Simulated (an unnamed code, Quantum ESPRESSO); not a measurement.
# Mg: vibrational entropy S against temperature, fitted and tested on a withheld row

This is not the structure that Mg takes at ambient pressure and room temperature (hexagonal, No. 194); it is a model or a phase of other conditions.

System: Mg, 1 Mg in the cell, space group Fm-3m. Cell as run: a = 3.136, b = 3.136, c = 3.136 Å, angles 60.0, 60.0, 60.0°, 1 atoms.

Method: DFT LDA, scalar-relativistic, plane waves, PseudoDojo norm-conserving pseudopotentials (Quantum ESPRESSO 7.5). Settings shared by all rows: cutoff 84 Ry, 12×12×12 k-mesh, Marzari-Vanderbilt occupations, smearing width 0.02 Ry, 4×4×4 q-mesh, acoustic sum rule “crystal”, DOS mesh 18×18×18. λ is 0.29 by Gaussian broadening on the dense mesh and 0.28 by the unnamed code's sums without a broadening; neither is converged in the meshes. These are harmonic frequencies at zero temperature: anharmonic shifts and linewidths and thermal expansion are left out. The structure comes from a database and need not be the phase that is stable at ambient conditions. The cutoff lies under the value recommended for these files.

Harmonic thermodynamic functions per atom, summed over the density of states scaled to three modes an atom; melting is ignored.

Computed values, one withheld:

```csv
temperature (K),vibrational entropy S (J/mol-atom/K)
0,0.00
50,2.11
100,9.48
200,22.80
300,32.06
400,?
500,44.34
600,48.81
700,52.61
800,55.91
900,58.83
1000,61.44
```

Q: What vibrational entropy S should the row at temperature = 400 K hold? Fit a suitable law to the other rows.

**Law.** At high temperature the harmonic entropy is S = 3R [ln(T/θ₀) + 1] + b/T², with kθ₀ the geometric mean of ħω, so S − 3R ln T is a straight line in 1/T² (3R = 24.943 J/(mol K), T in K). Only rows from 300 K up are used. In symbols, S − 3R ln T = c0 + c1 (10⁴/T²), with vibrational entropy S in J/mol-atom/K.

**Fit.** Least squares on 7 rows: the means are 0.0338953 for 10⁴/T² and -110.71 for S − 3R ln T; the sums about the means are Sxx = 0.00758787 and Sxy = 0.0488099. So c1 = Sxy/Sxx = 6.4326 and c0 = -110.71 − c1 × 0.0338953 = -110.928.

```csv
temperature (K),10⁴/T²,S − 3R ln T,computed,fit,computed − fit
300,0.11111,-110.2117,32.06,32.058,0.002
500,0.04,-110.6735,44.34,44.343,-0.003
600,0.027778,-110.7512,48.81,48.812,-0.002
700,0.020408,-110.7962,52.61,52.609,0.001
800,0.015625,-110.8269,55.91,55.909,0.001
900,0.012346,-110.8449,58.83,58.826,0.004
1000,0.01,-110.8629,61.44,61.439,0.001
```

The intercept is 3R (1 − ln θ₀), so θ₀ = exp(1 − c0/3R) = 232 K, or 161 cm⁻¹.

**Prediction.** At temperature = 400 K, 10⁴/T² = 0.0625, the fit gives S − 3R ln T = -110.5260, so the law predicts 38.922 J/mol-atom/K. The computed value is 38.92 J/mol-atom/K, within one unit of its last digit of the prediction. The row lies between fitted rows, so this is an interpolation.

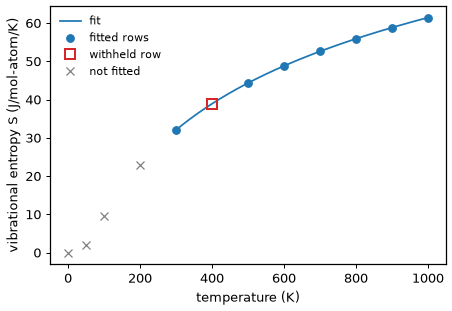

The rows, the fitted law and the withheld row.

Wall times in the study that this comes from, which may hold more runs than are used here (LDA, Mg, 1 atom, k-mesh 12×12×12, cutoff 84 Ry, q-mesh 4×4×4), on shared hosts:

| program | run | hardware | wall time |
| --- | --- | --- | --- |
| Quantum ESPRESSO's ph.x | phonons by linear response | 4 MPI ranks of Arm Neoverse V2 | 18 min |
| Quantum ESPRESSO's matdyn.x | phonon density of states, Eliashberg function | 1 thread of Arm Neoverse V2 | 7.7 s |

Each time is that of one step. Some steps read the files of earlier runs, which need not all be listed here.

[Host names and launcher messages were left out of these logs when they were recorded.]

[Logs are printed without paths, hosts, clocks, repeated set-up lines and the standing remarks that a program may print on its own settings, such as how far it seeks lower states.]

[Hosts, paths, dates, database ids (printed as entryN), source tags and the programs' standing remarks are cut or masked in the printed files.]
